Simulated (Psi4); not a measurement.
# B2PLYP/def2-TZVPPD (density fitting for correlation) run of N2 (nitrogen)

What is the vertical ionisation energy of N2 (nitrogen) at B2PLYP/def2-TZVPPD (density fitting for correlation)? Input form: an ASE script.

Program for the calculation: Psi4 1.11.

**What was measured.**

From NIST CCCBDB, for the gas: vertical ionisation energy 15.58 eV.

The runs below are set against these values where they give the same quantity.

## Step 1: The structure to begin with

The species is N2 (2 atoms), meant as a singlet with charge 0. As SMILES, `N#N`. The coordinates come from a PBE0-D4/def2-TZVP relaxation.

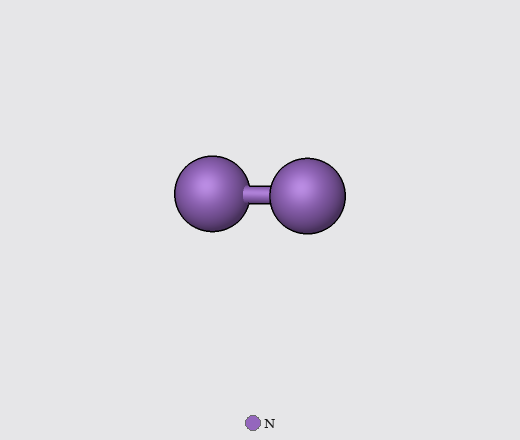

Viewed from a chosen angle; nitrogen purple.

## Step 2: The energy at B2PLYP/def2-TZVPPD (density fitting for correlation)

File run.py:

```python
import numpy as np
from ase.calculators.psi4 import Psi4
from ase import Atoms

mol = Atoms(['N', 'N'], positions=[
    [0.465500, -0.150300, 0.239800],
    [-0.465500, 0.150300, -0.239800],
])
calc = Psi4(atoms=mol, method='b2plyp', basis='def2-TZVPPD', memory='1600MB', num_threads=1, charge=0, multiplicity=1, label='calc')
calc.psi4.set_options({'puream': True, 'e_convergence': 1e-09, 'd_convergence': 1e-08, 'scf_type': 'pk', 'dft_radial_points': 99, 'dft_spherical_points': 590, 'num_frozen_docc': 2})
mol.calc = calc

print(f'energy: {mol.get_potential_energy():.6f} eV')
```

Run with:

```console
$ python run.py
```

calc.dat:

```text
[...]
  Running in c1 symmetry.
[...]
  Nuclear repulsion =   23.798341769446314
[...]
  Multiplicity = 1
[...]
  Nalpha       = 7
  Nbeta        = 7
[...]
    Number of basis functions: 74
[...]
   @RKS iter   1:  -109.36035065378260   -6.50748e-01   3.00701e-03 DIIS/ADIIS
[...]
   @RKS iter   7:  -109.37932322701002   -3.61524e-11   4.03460e-09 DIIS
[...]
    Orbital Energies [Eh]
    ---------------------
    Doubly Occupied:
       1A    -14.949403     2A    -14.946725     3A     -1.278737
       4A     -0.648643     5A     -0.535764     6A     -0.535764
       7A     -0.520795
[...]
  @RKS Final Energy:  -109.37932322701002
   => Energetics <=
    Nuclear Repulsion Energy =             23.7983417694463135
    One-Electron Energy =                -194.7972190448843435
    Two-Electron Energy =                  68.1793519327840016
    DFT Exchange-Correlation Energy =      -6.5597978843560076
    Empirical Dispersion Energy =           0.0000000000000000
    VV10 Nonlocal Energy =                  0.0000000000000000
    Total Energy =                       -109.3793232270100191
[...]
 Multipole Moments:
 ------------------------------------------------------------------------------------
     Multipole            Electronic (a.u.)      Nuclear  (a.u.)        Total (a.u.)
 ------------------------------------------------------------------------------------
 L = 1.  Multiply by 2.5417464519 to convert [e a0] to [Debye]
 Dipole X            :          0.0000000            0.0000000            0.0000000
 Dipole Y            :         -0.0000000            0.0000000           -0.0000000
 Dipole Z            :          0.0000000            0.0000000            0.0000000
 Magnitude           :                                                    0.0000000
[...]
```

The script printed:

```text
energy: -2979.748994 eV
```

Run time: 6 s. Hardware: 1 thread of Intel Xeon Platinum 8259CL at 2.50GHz (Skylake/Cascade Lake), shared host; peak memory 0.51 GiB.

## Step 3: The doublet cation, same level

File run_ase.py:

```python
import numpy as np
from ase.calculators.psi4 import Psi4
from ase import Atoms

a = Atoms(['N', 'N'], positions=[
    [0.465500, -0.150300, 0.239800],
    [-0.465500, 0.150300, -0.239800],
])
calc = Psi4(atoms=a, method='b2plyp', basis='def2-TZVPPD', memory='1600MB', num_threads=1, charge=1, multiplicity=2, label='psi4-calc', reference='uks')
calc.psi4.set_options({'puream': True, 'e_convergence': 1e-09, 'd_convergence': 1e-08, 'scf_type': 'pk', 'dft_radial_points': 99, 'dft_spherical_points': 590, 'num_frozen_docc': 2, 'maxiter': 100})
a.calc = calc

print(f'energy: {a.get_potential_energy():.6f} eV')
```

Run with:

```console
$ python run_ase.py
```

psi4-calc.dat:

```text
[...]
  Running in c1 symmetry.
[...]
  Nuclear repulsion =   23.798341769446314
[...]
  Multiplicity = 2
[...]
  Nalpha       = 7
  Nbeta        = 6
[...]
    Number of basis functions: 74
[...]
   @UKS iter   1:  -108.77681174575383   -6.72089e-02   2.24461e-03 DIIS/ADIIS
[...]
   @UKS iter   9:  -108.79705520285947   -7.10543e-13   9.97746e-10 DIIS
[...]
   @S^2 Observed:                7.580764088E-01
[...]
    Orbital Energies [Eh]
    ---------------------
    Alpha Occupied:
       1A    -15.445381     2A    -15.442592     3A     -1.730983
       4A     -1.118654     5A     -1.006941     6A     -0.957303
       7A     -0.957303
    Alpha Virtual:
       8A     -0.360229     9A     -0.360229    10A     -0.143497
      11A     -0.089360    12A      0.011109    13A      0.034002
      14A      0.034002    15A      0.040578    16A      0.040578
      17A      0.089386    18A      0.089386    19A      0.136912
      20A      0.223545    21A      0.223545    22A      0.223634
      23A      0.223634    24A      0.257468    25A      0.276213
[...]
  @UKS Final Energy:  -108.79705520285947
   => Energetics <=
    Nuclear Repulsion Energy =             23.7983417694463135
    One-Electron Energy =                -188.5496424360703145
    Two-Electron Energy =                  62.3161558113014067
    DFT Exchange-Correlation Energy =      -6.3619103475368961
    Empirical Dispersion Energy =           0.0000000000000000
    VV10 Nonlocal Energy =                  0.0000000000000000
    Total Energy =                       -108.7970552028594824
[...]
 Multipole Moments:
 ------------------------------------------------------------------------------------
     Multipole            Electronic (a.u.)      Nuclear  (a.u.)        Total (a.u.)
 ------------------------------------------------------------------------------------
 L = 1.  Multiply by 2.5417464519 to convert [e a0] to [Debye]
 Dipole X            :          0.0000000            0.0000000            0.0000000
 Dipole Y            :         -0.0000000            0.0000000           -0.0000000
 Dipole Z            :          0.0000000            0.0000000            0.0000000
 Magnitude           :                                                    0.0000000
[...]
```

Standard output:

```text
energy: -2964.192463 eV
```

It took 9.3 s on 1 thread of Intel Xeon Platinum 8259CL at 2.50GHz (Skylake/Cascade Lake), shared host; peak memory 0.51 GiB.

## Step 4: Outcome

At B2PLYP/def2-TZVPPD (density fitting for correlation), 2 core orbitals frozen:

| quantity | value |
| --- | --- |
| singlet N2: total energy | -109.50376 Eh |
| singlet N2: HOMO energy (SCF part's orbitals) | -14.17 eV |
| singlet N2: LUMO energy (SCF part's orbitals) | 1.26 eV |
| singlet N2: HOMO–LUMO gap (SCF part's orbitals) | 15.43 eV |
| doublet cation: total energy | -108.93206 Eh |
| doublet cation: HOMO energy (SCF part's orbitals) (highest over α and β) | -25.66 eV |
| doublet cation: LUMO energy (SCF part's orbitals) (lowest over α and β) | -17.59 eV |
| doublet cation: ⟨S²⟩ | 0.758 |
| vertical ionisation energy (to the doublet cation) | 15.557 eV |

Removing an electron at fixed nuclei costs 15.56 eV (1501 kJ/mol). −ε(HOMO) before ionisation, 14.17 eV, is 1.38 eV below this ionisation energy. The measured vertical value is 15.58 eV (NIST CCCBDB): this level is 0.02 eV (0.2 %) too low.
